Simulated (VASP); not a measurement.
Ta

```yaml
crystal:
  lattice:
    - [1.93121, -1.93121, 0.00000]
    - [1.93121, 1.93121, 0.00000]
    - [0.00000, 0.00000, 4.17559]
  atoms:
    - { symbol: Ta, position: [0.00000, 0.00000, 0.00000] }
    - { symbol: Ta, position: [0.50000, 0.50000, 0.50000] }
```

Space group I4/mmm; changed on purpose from its base cell (strain -0.0750 x Voigt [1, 1, 0, 0, 0, 0], atoms carried along); computed pressure about 41 GPa in this cell.

Level of theory: VASP, Kohn-Sham DFT of a periodic cell, PBEsol, VASP PAW PBE potentials, recommended.

**What will maps of the valence pseudo-density and electron localisation function show?**

Ta–Ta (2.73 Å): ρ at the midpoint is about 0.38 e/Å³; the ELF is about 0.30 at the midpoint; no localised pair shows between them.
Ta–Ta (2.84 Å): ρ is about 0.32 e/Å³ halfway; the ELF is about 0.30 at the midpoint; no localised pair shows between them.

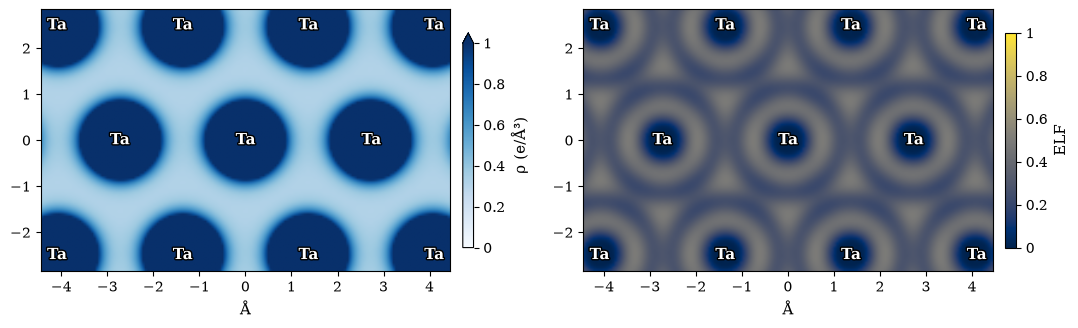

Computed valence pseudo-density and electron localisation function on the (101) plane of the conventional cell, in this order. 

In a PAW calculation such maps are meaningful between the atoms, not at the nuclei.

Time and hardware: the PBEsol single point behind this took 58 s of wall time on one MPI rank of Intel Xeon 6975P-C (Granite Rapids). The command was `mpirun -np 1 vasp_std > vasp.out`. The host was shared, so the time is rough.
